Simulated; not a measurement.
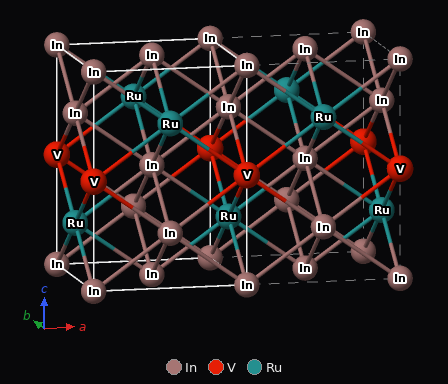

Figure: ball-and-stick view slightly off an axis. Solid lines give the conventional unit cell, repeated here 2×1×1 times. Cell: a = 4.787 Å, b = 4.787 Å, c = 6.770 Å, α = 90.00°, β = 90.00°, γ = 90.00°.

Caption:

Its composition is VIn5Ru2. Space group: P-4m2 (No. 115). Lattice: primitive tetragonal. One cell contains 1 V, 5 In, 2 Ru, 8 atoms in all. The numbers of neighbours within bonding distance are V 8, In 8 and Ru 8.

The model was built from a structure listed in the Materials Project, with elements exchanged, so it need not be a known form of the compound. Earlier steps of the study may have refined or changed the cell and positions. It was set up as input for a calculation with the program.

Time and hardware: the PBE cell relaxation behind this was stopped at its time limit after 15 min of wall time on one thread of Arm Neoverse V1. Shared host; development build.
